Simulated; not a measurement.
**InPd: single-point calculation**

System: InPd (Pm-3m, 2 atoms in the cell).
Method: DFT PBEsol, scalar-relativistic, plane waves, PAW, no spin polarisation.

The structure derives from a Materials Project entry. Figures and captions count atoms from 1; the log counts them from 0 in places.

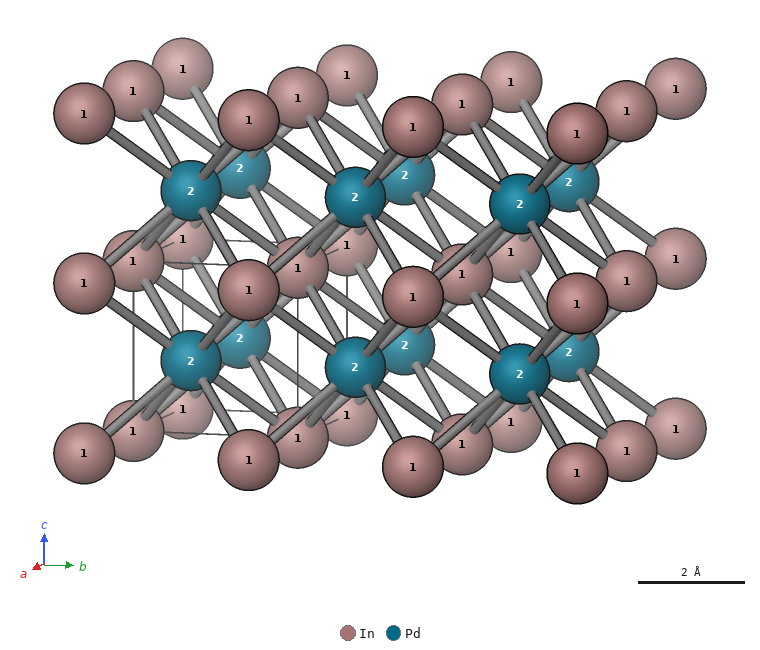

*The structure (ball-and-stick view of the cell of the calculation, set on other vectors, repeated 2 × 3 × 2, seen slightly off an axis; atoms are numbered from 1 in the order of the input).*

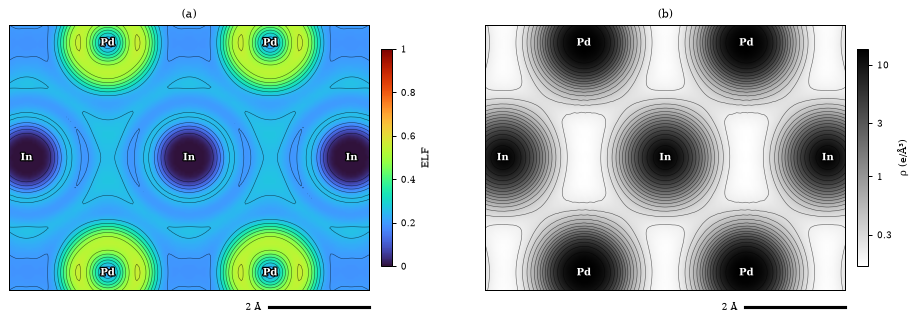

*(a) electron localisation function; (b) valence pseudo-density on the (101̄) plane of the conventional cell.*

Atoms in the plane: In and Pd. In–Pd (2.81 Å): ρ at the midpoint is about 0.27 e/Å³; the ELF is about 0.25 at the midpoint; no shared electron pair. Away from the nuclei the density in this plane falls to 0.16 e/Å³ at its lowest. The strong features right at Pd lie inside the PAW spheres (semicore, d or f shells) and say nothing about bonding. The fields are those of the smooth PAW valence density.

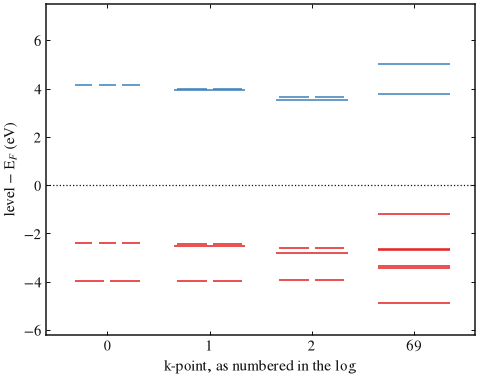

*Kohn–Sham levels near the Fermi level (dotted) at the few k-points that the log prints; levels within 0.02 eV of each other stand side by side.*

The system is metallic on the full mesh.

These pictures come from the run below.

**Input file**
```yaml
crystal:
  lattice:
    - [4.5914262293, 0.0, 0.0]
    - [-2.2957131147, 3.9762917542, 0.0]
    - [2.2957131147, 1.3254305847, 1.8744419089]
  atoms:
    - { symbol: In, position: [0.0, 0.0, 0.0] }
    - { symbol: Pd, position: [0.0, 0.5, 0.5] }
basis:
  ecutwfc: 420
kpoints:
  mp_grid: { grid: [9, 9, 18] }
hamiltonian:
  xc: pbesol
scf:
  occupations: { method: gaussian, width: 0.1 }
output:
  forces: true
  stress: true
  eigenvalues: true
  write_density: true
  write_potential: true
  elf: true
  volumetric_format: npy
```

Run as:
```bash
dft run input.yaml --threads 2 --pin off --max-ram 5120MiB --backend cpu --events-out ev --progress --plain --runs-dir out
```

**The program's output**
```
Engine: dft, aarch64-unknown-linux-gnu
Pseudopotentials: kind: paw
Pseudopotential: In, paw, valence charge 13, recommended cutoff 420 eV (normal), In.paw
Pseudopotential: Pd, paw, valence charge 18, recommended cutoff 420 eV (normal), Pd.paw
Functional definition: PBEsol
  exchange = pbesol_x
  correlation = pbesol_c
Crystal: 2 atoms, lattice volume = 34.221 Å³
Basis set: ecut = 420 eV, 691 PW (Γ), exchange–correlation on 64×64×48 points (8 copies of the dense FFT grid, shifted against one another)
Bands: 20, of which v1, the nominal top of the filled ones, is band 16 counted from 1 (15 counted from 0)
Symmetry: 48 space group operations
Space group: Pm-3m (ITA 221), of the structure as read, at distance tolerance 3.2e-5 Å
k-points: 70 of 1458
Non-local potential: In, projectors of the file, l = 0: 2, l = 1: 2, l = 2: 2, l = 3: 2
Non-local potential: Pd, projectors of the file, l = 0: 2, l = 1: 2, l = 2: 2, l = 3: 1
PAW form: soft (Blöchl's): semilocal exchange-correlation on the pseudo side does not see the compensation charge
PAW frozen core: In, regenerated for the run's functional, and the local potential with it (the file was generated under x = pbe(κ = 0.804, μ = 0.2195149727645171), c = pbe(β = 0.06672455060314922))
PAW frozen core: Pd, regenerated for the run's functional, and the local potential with it (the file was generated under x = pbe(κ = 0.804, μ = 0.2195149727645171), c = pbe(β = 0.06672455060314922))
PAW one-centre angular grid: In, 590 points (default); XC on 64 Gauss nodes
PAW one-centre angular grid: Pd, 590 points (default); XC on 64 Gauss nodes
Initial density: superposition of atomic densities (neutral atoms: chi_scale 0, normalization atom), corrected by the library's trained network
Initial wavefunctions: pseudopotential atomic-orbital guess
Functional: x = pbesol(κ = 0.804, μ = 0.12345679012345678), c = pbesol(β = 0.046)
SCF iter   1: F=—  HF=-12433.117630 eV  |F-HF|=—  |Δ(HF+E_count)|=         —  Δρ=7.92e-3  dr2=2.19e-2  ethr=1.77e-3  ⟨swp⟩=5.8  Hψ=6276  notcnv=0
preconditioner: auto → none  [metal: Δε(μ)=0.036 eV  Ē_g=14.599 eV  σ=0.100 eV  W_gap=0.20  n_scr=6 (ndim 8)  ℏωp=30.4 eV  f_vac=0.000  D(μ)=1.10/eV (n_scr^D=6)  sad-step TF]
SCF iter   2: F=—  HF=-12433.114035 eV  |F-HF|=—  |Δ(HF+E_count)|=   3.59e-3  Δρ=3.75e-3  dr2=5.67e-3  ethr=7.07e-5  ⟨swp⟩=1.8  Hψ=2169  notcnv=0
SCF iter   3: F=—  HF=-12433.112789 eV  |F-HF|=—  |Δ(HF+E_count)|=   1.25e-3  Δρ=4.14e-4  dr2=5.25e-5  ethr=1.83e-5  ⟨swp⟩=2.0  Hψ=1666  notcnv=0  defer=4
SCF iter   4: F=—  HF=-12433.112778 eV  |F-HF|=—  |Δ(HF+E_count)|=   1.10e-5  Δρ=1.34e-4  dr2=5.45e-6  ethr=1.69e-7  ⟨swp⟩=2.1  Hψ=2002  notcnv=0  defer=4
SCF iter   5: F=—  HF=-12433.112776 eV  |F-HF|=—  |Δ(HF+E_count)|=   1.82e-6  Δρ=2.40e-5  dr2=1.20e-7  ethr=1.76e-8  ⟨swp⟩=2.0  Hψ=2127  notcnv=0  defer=4
SCF iter   6: F=-12433.112776 eV  HF=-12433.112776 eV  |F-HF|=1.01e-9  |Δ(HF+E_count)|=   1.19e-8  Δρ=2.45e-6  dr2=1.40e-9  ethr=3.23e-10  ⟨swp⟩=9.3  Hψ=8761  notcnv=0
SCF 1 converged in 6 iterations: F = -12433.112776 eV  dr2 = 1.40e-9
  greatest PAW one-centre occupation: 0.999 electrons in one spin orbital (limit 2), on the Pd atom at site 1 (counted from 0), in its partial waves of l = 0
SCF converged after 6 iterations
Free energy (F): -12433.112776 eV
Harris-Foulkes:  -12433.112776 eV  (|F-HF|=1.01e-9)
Internal energy: -12433.107683 eV  (E = F + TS)
E sigma→0 (E₀):  -12433.110229 eV
Entropy (-TS):   -0.005093 eV (-2.547 meV/atom)
Fermi energy:    17.136510 eV
--- Per-component energies (eV) ---
  E_band       = -134.974116
  E_kinetic    = 760.999796
  E_local      = -2855.149497  (includes V_loc(G=0)·N_el)
  E_nonlocal   = 588.605692
  E_hartree    = 1159.716924
  E_xc         = -382.234421
  E_vxc        = -312.643504  (∫ρ·V_xc dr)
  E_paw        = -7771.300501  (= ΣΔE_a)
  E_vpaw       = -636.222853  (= ΣTr[D̂ρ^β])
  E_aug_tail   = 0.000223  (compensation charges beyond the density's cutoff)
  E_ewald      = -3934.284326
  E_core_change = 0.538427  (= ΣΔE_core)
  E_smearing   = -0.005093  (= −TS)
  E_closure    = 0.000000  (closes the sum)
  Σ components = -12433.112776   (vs F -12433.112776, Δ=0.00e0)
--- Forces (eV/Å), atoms counted from 1 ---
  atom   1  In    -0.00000000     0.00000000    -0.00000000
  atom   2  Pd    -0.00000000    -0.00000000    -0.00000000
  max |Σ_I F_I| component: 7.89e-30 eV/Å
--- Stress (GPa, compression-positive) ---
        0.171069      -0.000000      -0.000000
       -0.000000       0.171069       0.000000
        0.000000       0.000000       0.171069
  P = ⅓ Tr σ = 0.1711 GPa (1.711 kbar)
--- Band table (eV; the first three rows and the last of 70) ---
  k-point 0: bands = ["-67.4382", "-33.2037", "-33.2037", "-33.2037", "2.1415", "2.1415", "2.5835", "2.5835", "2.5835", "6.7778", "13.1548", "13.1548", "14.7613", "14.7613", "14.7613", "21.2915", "21.2915", "21.2915", "26.7319", "27.8280"]
  k-point 1: bands = ["-67.4380", "-33.2047", "-33.2046", "-33.2046", "2.1616", "2.1616", "2.5755", "2.5755", "2.5812", "6.9281", "13.1705", "13.1705", "14.6277", "14.7055", "14.7055", "21.0723", "21.1404", "21.1404", "27.4474", "28.1231"]
  k-point 2: bands = ["-67.4376", "-33.2076", "-33.2072", "-33.2072", "2.2191", "2.2191", "2.5519", "2.5519", "2.5657", "7.3737", "13.2255", "13.2255", "14.3216", "14.5427", "14.5427", "20.6606", "20.7698", "20.7698", "28.9144", "28.9144"]
  k-point 69: bands = ["-67.4354", "-33.2371", "-33.2213", "-33.2005", "2.3032", "2.3242", "2.4414", "2.5020", "2.6641", "10.5817", "12.2442", "13.6999", "13.7707", "14.4706", "14.4951", "15.9353", "20.9063", "22.1458", "25.9981", "28.0928"]
```

**Summary**

- outcome: converged
- space group (tolerance 0.01 Å): Pm-3m (221)
- electrons treated: 31
- free energy: −12433.1128 eV
- Fermi energy: 17.137 eV
- gap on the k-point mesh: none (metallic)
- pressure: 0.17 GPa
- largest force (length of the vector): under 0.001 eV/Å
- hardware: 2 threads of Arm Neoverse V1, 24 GiB of memory available, shared host
- wall time: 2.6 s (CPU time 4.5 s)
- peak memory: 0.35 GiB
